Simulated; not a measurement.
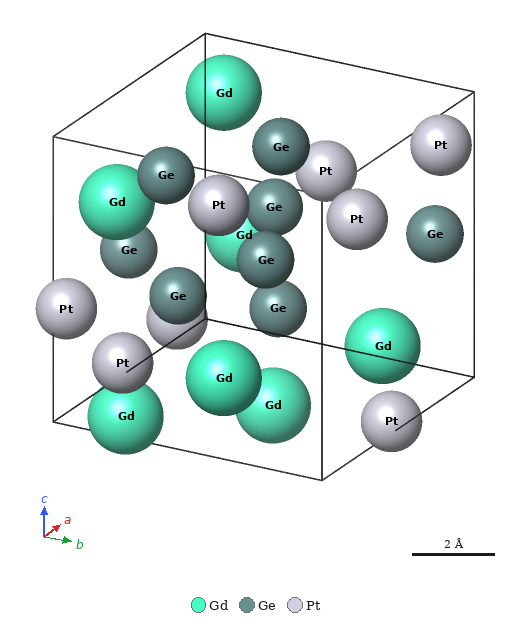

*The input geometry (spheres-only view of the cell of the calculation, seen at an oblique angle). An atom can appear more than once, as a periodic image.*

GdGePt: molecular dynamics (part 1 of 6)

GdGePt (disordered cell, 18 atoms in the cell), computed with DFT PBE, scalar-relativistic, plane waves, PAW, spin-polarised.

The structure derives from a Materials Project entry. It belongs to a series of runs on one base structure; here: quench, thermostat set-point from 2400 to 300 K. Figures and captions count atoms from 1; the log counts them from 0 in places.

## Input file
```yaml
crystal:
  lattice:
    - [7.615317235, 0.0, 0.0]
    - [0.0, 7.615317235, 0.0]
    - [0.0, 0.0, 7.615317235]
  atoms:
    - { symbol: Gd, position: [0.5869317, 0.3024137816, 0.0035051513], spin: 7.64 }
    - { symbol: Gd, position: [0.059358702, 0.2360842702, 0.0462888272], spin: 7.64 }
    - { symbol: Gd, position: [0.3191102636, 0.0561892453, 0.666717216], spin: 7.64 }
    - { symbol: Gd, position: [0.6533166386, 0.8555922302, 0.2052572387], spin: 7.64 }
    - { symbol: Gd, position: [0.122721347, 0.639312176, 0.7433442427], spin: 7.64 }
    - { symbol: Gd, position: [0.0645816479, 0.7808403181, 0.1946822562], spin: 7.64 }
    - { symbol: Ge, position: [0.6970803378, 0.0254244446, 0.6168926289] }
    - { symbol: Ge, position: [0.9840437035, 0.2904109353, 0.6688476621] }
    - { symbol: Ge, position: [0.7570089213, 0.3612792304, 0.3683834858] }
    - { symbol: Ge, position: [0.5453670795, 0.5136189202, 0.6605193906] }
    - { symbol: Ge, position: [0.4229312136, 0.2253179491, 0.3355294847] }
    - { symbol: Ge, position: [0.3857766297, 0.6185388356, 0.3850111291] }
    - { symbol: Pt, position: [0.0143573978, 0.0416908559, 0.4006145397] }
    - { symbol: Pt, position: [0.1197625042, 0.3935276552, 0.3984524935] }
    - { symbol: Pt, position: [0.9145534597, 0.9246030345, 0.8288802025] }
    - { symbol: Pt, position: [0.4830703197, 0.7421936514, 0.8568487572] }
    - { symbol: Pt, position: [0.4130541356, 0.0246085926, 0.0626011302] }
    - { symbol: Pt, position: [0.7558885957, 0.7029260444, 0.5806312171] }
basis:
  ecutwfc: 420
kpoints:
  mp_grid: { grid: [1, 1, 1] }
hamiltonian:
  xc: pbe
scf:
  occupations: { method: gaussian, width: 0.1 }
  lower_state_search: "off"
  convergence: { dr2_threshold: 1.0e-06 }
output:
  forces: true
  stress: true
  eigenvalues: true
  populations: true
magnetization:
  spin_polarized: true
md:
  timestep: 3.0
  n_steps: 130
  ensemble: nvt_langevin
  friction: 0.04
  temperature: 2400
  initial_velocities: maxwell_boltzmann
  seed: 967789
  temperature_schedule: [{ n_steps: 130, end_temperature: 300 }]
```

Machine: 8 threads of Arm Neoverse V2, 24 GiB of memory available, shared host.

Command:
```bash
dft run input.yaml --threads 8 --pin off --max-ram 14336MiB --backend cpu --events-out ev --progress --plain --runs-dir out
```

## Output
```
Warning: md: disabling space-group detection — thermal motion breaks the input geometry's symmetry, so no spatial operation reduces the k-mesh or symmetrises the density; time reversal is kept, so that k and −k are solved as one point where they differ and the mesh holds both, and exact exchange and, on two spinor components, a DFT+U term hold to it where the run has them: on two components no moment then forms, and a state that bears one, which a typed moment (crystal.atoms[].spin; refused beside efield: under a hybrid functional) reaches, can lie lower, under hf by electronvolts; crystal.symmetry.detect: false (a key that needs symmetry detection or time reversal refuses this as the deck is read) with time_reversal: false beside it drops time reversal too
Warning: scf.convergence.dr2_threshold = 1e-6 eV is looser than this run's default, which is 1e-7 eV or tighter. The error in the forces grows as the threshold's square root, so leave the key out unless less accurate forces are enough
Warning: output.stress: scf.convergence.dr2_threshold = 1e-6 eV is looser than the 1.8e-9 eV advised for a printed stress (1e-10 eV for each atom of the cell: 18). What an SCF threshold leaves in a stress goes as its square root, and in the free energy as the threshold itself, and one threshold admits the most on a small cell: of the crystals measured, under no hybrid functional and no lock of the moments, on runs that ended without the residual-converged pass, on stresses that held no estimate of that error, the worst erred by over 100 MPa in a component at 1e-7 eV an atom and by under 5 at 1e-10. Set scf.convergence.dr2_threshold to 1.8e-9 eV or tighter. The threshold is an SCF's pass mark: one that does not reach it within its budget of iterations ends unconverged, or closes short of it on a stop that the run arms, and scf.convergence.dr2_threshold's page says what that costs each kind of run
Gd: projections on atomic orbitals take those of the free atom [Kr 4d10] 4f7 5s2 5p6 5d1 6s2, of charge +0.00 (hamiltonian.pseudopotentials.projection_atoms); the dataset's partial waves leave at most 2.5e-4 of an orbital's norm unspanned inside its sphere
Engine: dft, aarch64-unknown-linux-gnu
Pseudopotentials: kind: paw
Pseudopotential: Gd, paw, valence charge 18, recommended cutoff 420 eV (normal), Gd.paw
Pseudopotential: Ge, paw, valence charge 14, recommended cutoff 420 eV (normal), Ge.paw
Pseudopotential: Pt, paw, valence charge 18, recommended cutoff 420 eV (normal), Pt.paw
Functional definition: PBE
  parameter kappa = 0.804
  parameter beta = 0.06672455060314922
  exchange = pbe_x(kappa = kappa, mu = beta*pi^2/3)
  correlation = pbe_c(beta = beta)
Crystal: 18 atoms, lattice volume = 441.636 Å³
Basis set: ecut = 420 eV, 8601 PW (Γ), exchange–correlation on 108×108×108 points (8 copies of the dense FFT grid, shifted against one another)
Bands: 208, of which v1, the nominal top of the filled ones, is band 150 counted from 1 (149 counted from 0)
Symmetry: 1 space group operations
k-points: 1
Non-local potential: Gd, projectors of the file, l = 0: 3, l = 1: 2, l = 2: 2, l = 3: 3
Non-local potential: Ge, projectors of the file, l = 0: 2, l = 1: 2, l = 2: 3, l = 3: 1
Non-local potential: Pt, projectors of the file, l = 0: 3, l = 1: 2, l = 2: 2, l = 3: 1
PAW form: soft (Blöchl's): semilocal exchange-correlation on the pseudo side does not see the compensation charge
PAW one-centre angular grid: Gd, 590 points (default); XC on 64 Gauss nodes
PAW one-centre angular grid: Ge, 590 points (default); XC on 64 Gauss nodes
PAW one-centre angular grid: Pt, 590 points (default); XC on 64 Gauss nodes
Initial density: superposition of atomic densities (chi_scale 0.1, normalization cell, long waves kept (reshape's long-wave potential 0.11 eV rms))
Starting moments: Σ|m| = 45.84 μB on 6 of 18 sites
Initial wavefunctions: pseudopotential atomic-orbital guess
Functional: x = pbe(κ = 0.804, μ = 0.2195149727645171), c = pbe(β = 0.06672455060314922)
SCF iter   1: F=—  HF=-157088.902579 eV  |F-HF|=—  |Δ(HF+E_count)|=         —  Δρ=5.88e-1 (↑2.37e-1 ↓5.88e-1)  dr2=4.98e3  dr2_m=1.81e2  M=9.344 μB ∫|m|=10.333 μB  β_m=0.02  ethr=3.10e-3  ⟨swp⟩=6.0  Hψ=1426  notcnv=0
Mixer restart at iter 1: flushing history
preconditioner: auto → Kerker (q_TF=auto, 2.558 Å⁻¹)  [metal: Δε(μ)=0.057 eV  Ē_g=14.113 eV  σ=0.100 eV  W_gap=0.31  n_scr=122 (ndim 8)  ℏωp=27.4 eV  f_vac=0.006  D(μ)=16.42/eV (n_scr^D=122)]
spin=Collinear: Kerker preconditioning applied to the charge; magnetization (m = ρ↑ − ρ↓) channel mixes plain (no charge-response kernel on spin).
SCF iter   2: F=—  HF=-156997.944904 eV  |F-HF|=—  |Δ(HF+E_count)|=    9.10e1  Δρ=4.97e-1 (↑2.20e-1 ↓4.97e-1)  dr2=3.94e3  dr2_m=1.23e2  M=11.196 μB ∫|m|=12.459 μB  β_m=0.03  ethr=3.10e-3  ⟨swp⟩=3.0  Hψ=767  notcnv=0  defer=66
Mixer restart at iter 2: flushing history
SCF iter   3: F=—  HF=-156945.248593 eV  |F-HF|=—  |Δ(HF+E_count)|=    5.27e1  Δρ=2.67e-1 (↑1.81e-1 ↓2.67e-1)  dr2=1.55e3  dr2_m=6.58e1  M=32.772 μB ∫|m|=34.383 μB  β_m=0.03  ethr=3.10e-3  ⟨swp⟩=3.0  Hψ=665  notcnv=0  defer=64
Mixer restart at iter 3: flushing history
SCF iter   4: F=—  HF=-156932.234521 eV  |F-HF|=—  |Δ(HF+E_count)|=    1.30e1  Δρ=1.67e-1 (↑1.62e-1 ↓1.67e-1)  dr2=6.36e2  dr2_m=5.44e1  M=38.156 μB ∫|m|=40.580 μB  β_m=0.01  ethr=3.10e-3  ⟨swp⟩=3.0  Hψ=583  notcnv=0  defer=62
Mixer restart at iter 4: flushing history
SCF iter   5: F=—  HF=-156930.011573 eV  |F-HF|=—  |Δ(HF+E_count)|=    2.22e0  Δρ=1.59e-1 (↑1.59e-1 ↓1.57e-1)  dr2=5.20e2  dr2_m=5.85e1  M=39.222 μB ∫|m|=42.164 μB  β_m=0.03  ethr=3.10e-3  ⟨swp⟩=2.5  Hψ=454  notcnv=0  defer=56
Mixer restart at iter 5: flushing history
SCF iter   6: F=—  HF=-156924.178341 eV  |F-HF|=—  |Δ(HF+E_count)|=    5.83e0  Δρ=1.74e-1 (↑1.47e-1 ↓1.74e-1)  dr2=2.98e2  dr2_m=8.06e1  M=43.027 μB ∫|m|=45.778 μB  β_m=0.10  ethr=3.10e-3  ⟨swp⟩=2.5  Hψ=406  notcnv=0  defer=56
Mixer restart at iter 6: flushing history
SCF iter   7: F=—  HF=-156919.798734 eV  |F-HF|=—  |Δ(HF+E_count)|=    4.38e0  Δρ=1.64e-1 (↑1.33e-1 ↓1.64e-1)  dr2=2.34e2  dr2_m=7.10e1  M=43.384 μB ∫|m|=45.887 μB  β_m=0.05  ethr=3.10e-3  ⟨swp⟩=2.0  Hψ=519  notcnv=0  defer=58
Mixer restart at iter 7: flushing history
SCF iter   8: F=—  HF=-156917.907249 eV  |F-HF|=—  |Δ(HF+E_count)|=    1.89e0  Δρ=1.58e-1 (↑1.27e-1 ↓1.58e-1)  dr2=2.11e2  dr2_m=6.56e1  M=43.425 μB ∫|m|=45.794 μB  β_m=0.07  ethr=3.10e-3  ⟨swp⟩=1.5  Hψ=394  notcnv=0  defer=58
Mixer restart at iter 8: flushing history
SCF iter   9: F=—  HF=-156915.539038 eV  |F-HF|=—  |Δ(HF+E_count)|=    2.37e0  Δρ=1.50e-1 (↑1.19e-1 ↓1.50e-1)  dr2=1.86e2  dr2_m=5.87e1  M=43.450 μB ∫|m|=45.660 μB  β_m=1.00  ethr=3.10e-3  ⟨swp⟩=1.5  Hψ=396  notcnv=0  defer=58
SCF iter  10: F=—  HF=-156890.615268 eV  |F-HF|=—  |Δ(HF+E_count)|=    2.49e1  Δρ=2.49e-1 (↑3.15e-2 ↓2.49e-1)  dr2=4.72e2  dr2_m=5.54e1  M=31.972 μB ∫|m|=33.044 μB  β_m=0.30  ethr=3.10e-3  ⟨swp⟩=5.0  Hψ=1041  notcnv=0  defer=56
SCF iter  11: F=—  HF=-156900.744248 eV  |F-HF|=—  |Δ(HF+E_count)|=    1.01e1  Δρ=1.23e-1 (↑4.75e-2 ↓1.23e-1)  dr2=7.89e1  dr2_m=2.28e1  M=40.203 μB ∫|m|=41.118 μB  β_m=0.30  ethr=3.10e-3  ⟨swp⟩=4.0  Hψ=837  notcnv=0  defer=62
SCF iter  12: F=—  HF=-156911.316784 eV  |F-HF|=—  |Δ(HF+E_count)|=    1.06e1  Δρ=2.71e-1 (↑2.71e-1 ↓1.85e-1)  dr2=8.09e2  dr2_m=8.73e1  M=30.004 μB ∫|m|=30.979 μB  β_m=0.30  ethr=3.10e-3  ⟨swp⟩=5.0  Hψ=833  notcnv=0  defer=61
SCF iter  13: F=—  HF=-156907.445643 eV  |F-HF|=—  |Δ(HF+E_count)|=    3.87e0  Δρ=1.04e-1 (↑6.38e-2 ↓1.04e-1)  dr2=1.09e1  dr2_m=2.77e1  M=43.699 μB ∫|m|=44.266 μB  β_m=1.00  ethr=3.10e-3  ⟨swp⟩=4.0  Hψ=1034  notcnv=0  defer=61
SCF iter  14: F=—  HF=-156901.618868 eV  |F-HF|=—  |Δ(HF+E_count)|=    5.83e0  Δρ=2.25e-2 (↑1.46e-2 ↓2.25e-2)  dr2=6.00e0  dr2_m=1.14e-1  M=43.977 μB ∫|m|=44.625 μB  β_m=1.00  ethr=3.10e-3  ⟨swp⟩=3.5  Hψ=829  notcnv=0  defer=57
SCF iter  15: F=—  HF=-156912.183320 eV  |F-HF|=—  |Δ(HF+E_count)|=    1.06e1  Δρ=2.95e-1 (↑1.83e-2 ↓2.95e-1)  dr2=5.28e2  dr2_m=8.55e1  M=33.639 μB ∫|m|=34.660 μB  β_m=0.30  ethr=2.00e-3  ⟨swp⟩=3.5  Hψ=778  notcnv=0  defer=57
SCF iter  16: F=—  HF=-156909.253906 eV  |F-HF|=—  |Δ(HF+E_count)|=    2.93e0  Δρ=1.83e-1 (↑5.23e-2 ↓1.83e-1)  dr2=2.28e2  dr2_m=3.42e1  M=38.305 μB ∫|m|=38.923 μB  β_m=0.30  ethr=2.00e-3  ⟨swp⟩=5.5  Hψ=928  notcnv=0  defer=62
Mixer restart at iter 16: flushing history
spin-set hold released at iteration 16 (site moments' squared step at or under half its running peak, from the soft ceiling on): the magnetisation degrees of freedom join the quasi-Newton model from the next iteration; the mixer history was flushed
SCF iter  17: F=—  HF=-156995.168436 eV  |F-HF|=—  |Δ(HF+E_count)|=    8.59e1  Δρ=2.80e-1 (↑2.80e-1 ↓1.69e-1)  dr2=9.30e2  dr2_m=5.51e1  M=30.289 μB ∫|m|=30.799 μB  β_m=0.15  ethr=2.00e-3  ⟨swp⟩=6.0  Hψ=1004  notcnv=0  defer=62  recentre
SCF iter  18: F=—  HF=-156909.863757 eV  |F-HF|=—  |Δ(HF+E_count)|=    8.53e1  Δρ=8.16e-2 (↑3.45e-2 ↓8.16e-2)  dr2=1.55e1  dr2_m=1.28e1  M=43.543 μB ∫|m|=43.928 μB  β_m=0.16  ethr=2.00e-3  ⟨swp⟩=4.0  Hψ=1005  notcnv=0  defer=64
SCF iter  19: F=—  HF=-156909.151075 eV  |F-HF|=—  |Δ(HF+E_count)|=   7.13e-1  Δρ=7.38e-2 (↑4.36e-2 ↓7.38e-2)  dr2=5.77e0  dr2_m=1.37e1  M=43.931 μB ∫|m|=44.380 μB  β_m=0.42  ethr=2.00e-3  ⟨swp⟩=4.0  Hψ=874  notcnv=0  defer=64
SCF iter  20: F=—  HF=-156910.148719 eV  |F-HF|=—  |Δ(HF+E_count)|=   9.98e-1  Δρ=5.66e-2 (↑2.91e-2 ↓5.66e-2)  dr2=4.77e0  dr2_m=7.25e0  M=43.947 μB ∫|m|=44.381 μB  β_m=0.43  ethr=1.92e-3  ⟨swp⟩=3.5  Hψ=782  notcnv=0  defer=59
SCF iter  21: F=—  HF=-156910.805565 eV  |F-HF|=—  |Δ(HF+E_count)|=   6.57e-1  Δρ=4.34e-2 (↑1.80e-2 ↓4.34e-2)  dr2=4.74e0  dr2_m=3.56e0  M=43.986 μB ∫|m|=44.478 μB  β_m=0.51  ethr=1.59e-3  ⟨swp⟩=2.5  Hψ=473  notcnv=0  defer=59
SCF iter  22: F=—  HF=-156910.636896 eV  |F-HF|=—  |Δ(HF+E_count)|=   1.69e-1  Δρ=3.14e-2 (↑1.48e-2 ↓3.14e-2)  dr2=3.41e0  dr2_m=1.82e0  M=43.991 μB ∫|m|=44.448 μB  β_m=0.58  ethr=1.58e-3  ⟨swp⟩=2.5  Hψ=756  notcnv=0  defer=61
SCF iter  23: F=—  HF=-156910.550415 eV  |F-HF|=—  |Δ(HF+E_count)|=   8.65e-2  Δρ=2.95e-2 (↑1.31e-2 ↓2.95e-2)  dr2=3.01e0  dr2_m=1.57e0  M=43.996 μB ∫|m|=44.468 μB  β_m=0.59  ethr=1.14e-3  ⟨swp⟩=3.5  Hψ=659  notcnv=0  defer=60
SCF iter  24: F=—  HF=-156910.344562 eV  |F-HF|=—  |Δ(HF+E_count)|=   2.06e-1  Δρ=2.38e-2 (↑7.92e-3 ↓2.38e-2)  dr2=2.07e0  dr2_m=9.16e-1  M=43.996 μB ∫|m|=44.454 μB  β_m=0.40  ethr=1.00e-3  ⟨swp⟩=4.0  Hψ=821  notcnv=0  defer=62
SCF iter  25: F=—  HF=-156910.211467 eV  |F-HF|=—  |Δ(HF+E_count)|=   1.33e-1  Δρ=1.59e-2 (↑2.03e-3 ↓1.59e-2)  dr2=1.32e0  dr2_m=2.88e-1  M=44.000 μB ∫|m|=44.453 μB  β_m=0.30  ethr=6.89e-4  ⟨swp⟩=3.5  Hψ=734  notcnv=0  defer=62
SCF iter  26: F=—  HF=-156910.192938 eV  |F-HF|=—  |Δ(HF+E_count)|=   1.85e-2  Δρ=6.07e-2 (↑4.56e-3 ↓6.07e-2)  dr2=2.48e1  dr2_m=3.36e0  M=42.311 μB ∫|m|=42.772 μB  β_m=0.24  ethr=4.40e-4  ⟨swp⟩=3.0  Hψ=799  notcnv=0  defer=59  recentre
SCF iter  27: F=—  HF=-156910.246055 eV  |F-HF|=—  |Δ(HF+E_count)|=   5.31e-2  Δρ=7.07e-2 (↑4.03e-3 ↓7.07e-2)  dr2=3.13e1  dr2_m=4.88e0  M=42.067 μB ∫|m|=42.543 μB  β_m=0.52  ethr=4.40e-4  ⟨swp⟩=2.0  Hψ=400  notcnv=0  defer=59
SCF iter  28: F=—  HF=-156910.034555 eV  |F-HF|=—  |Δ(HF+E_count)|=   2.12e-1  Δρ=2.16e-2 (↑1.56e-3 ↓2.16e-2)  dr2=2.30e0  dr2_m=4.80e-1  M=43.529 μB ∫|m|=43.961 μB  β_m=0.43  ethr=4.40e-4  ⟨swp⟩=2.5  Hψ=747  notcnv=0  defer=59
SCF iter  29: F=—  HF=-156910.085947 eV  |F-HF|=—  |Δ(HF+E_count)|=   5.14e-2  Δρ=4.12e-2 (↑2.48e-3 ↓4.12e-2)  dr2=9.39e0  dr2_m=1.69e0  M=43.010 μB ∫|m|=43.457 μB  β_m=0.51  ethr=4.40e-4  ⟨swp⟩=2.0  Hψ=436  notcnv=0  defer=59  recentre
SCF iter  30: F=—  HF=-156909.859456 eV  |F-HF|=—  |Δ(HF+E_count)|=   2.26e-1  Δρ=1.40e-2 (↑1.67e-3 ↓1.40e-2)  dr2=1.11e0  dr2_m=2.01e-1  M=43.618 μB ∫|m|=44.031 μB  β_m=0.59  ethr=4.40e-4  ⟨swp⟩=2.5  Hψ=514  notcnv=0  defer=59
SCF iter  31: F=—  HF=-156909.786645 eV  |F-HF|=—  |Δ(HF+E_count)|=   7.28e-2  Δρ=3.96e-3 (↑5.77e-4 ↓3.96e-3)  dr2=4.79e-2  dr2_m=1.50e-2  M=43.982 μB ∫|m|=44.453 μB  β_m=0.80  ethr=3.71e-4  ⟨swp⟩=2.0  Hψ=564  notcnv=0  defer=59
SCF iter  32: F=—  HF=-156909.898317 eV  |F-HF|=—  |Δ(HF+E_count)|=   1.12e-1  Δρ=4.48e-3 (↑9.11e-4 ↓4.48e-3)  dr2=1.18e-1  dr2_m=1.76e-2  M=43.883 μB ∫|m|=44.322 μB  β_m=0.80  ethr=1.60e-5  ⟨swp⟩=2.5  Hψ=660  notcnv=0  defer=59
SCF iter  33: F=—  HF=-156909.917963 eV  |F-HF|=—  |Δ(HF+E_count)|=   1.96e-2  Δρ=2.77e-3 (↑8.68e-4 ↓2.77e-3)  dr2=5.67e-2  dr2_m=5.87e-3  M=43.975 μB ∫|m|=44.452 μB  β_m=0.58  ethr=1.60e-5  ⟨swp⟩=2.5  Hψ=730  notcnv=0  defer=59
SCF iter  34: F=—  HF=-156909.903981 eV  |F-HF|=—  |Δ(HF+E_count)|=   1.40e-2  Δρ=2.00e-3 (↑2.95e-4 ↓2.00e-3)  dr2=1.81e-2  dr2_m=4.39e-3  M=43.985 μB ∫|m|=44.462 μB  β_m=0.64  ethr=1.60e-5  ⟨swp⟩=2.0  Hψ=613  notcnv=0  defer=59
SCF iter  35: F=—  HF=-156909.906784 eV  |F-HF|=—  |Δ(HF+E_count)|=   2.80e-3  Δρ=1.40e-3 (↑1.58e-4 ↓1.40e-3)  dr2=1.20e-2  dr2_m=1.81e-3  M=43.969 μB ∫|m|=44.443 μB  β_m=0.61  ethr=6.02e-6  ⟨swp⟩=2.0  Hψ=641  notcnv=0  defer=59
SCF iter  36: F=—  HF=-156909.906638 eV  |F-HF|=—  |Δ(HF+E_count)|=   1.46e-4  Δρ=1.28e-3 (↑1.13e-4 ↓1.28e-3)  dr2=9.20e-3  dr2_m=1.60e-3  M=43.970 μB ∫|m|=44.442 μB  β_m=0.53  ethr=4.00e-6  ⟨swp⟩=2.0  Hψ=463  notcnv=0  defer=59
SCF iter  37: F=—  HF=-156909.905894 eV  |F-HF|=—  |Δ(HF+E_count)|=   7.44e-4  Δρ=9.35e-4 (↑8.42e-5 ↓9.35e-4)  dr2=4.24e-3  dr2_m=9.65e-4  M=43.966 μB ∫|m|=44.435 μB  β_m=0.76  ethr=3.07e-6  ⟨swp⟩=1.5  Hψ=371  notcnv=0  defer=59
```

Run time: the PBE dynamics run behind this (18 atoms in its input) took 6.4 min on 8 threads of Arm Neoverse V2. The machine was shared with other jobs. The program was a development build.
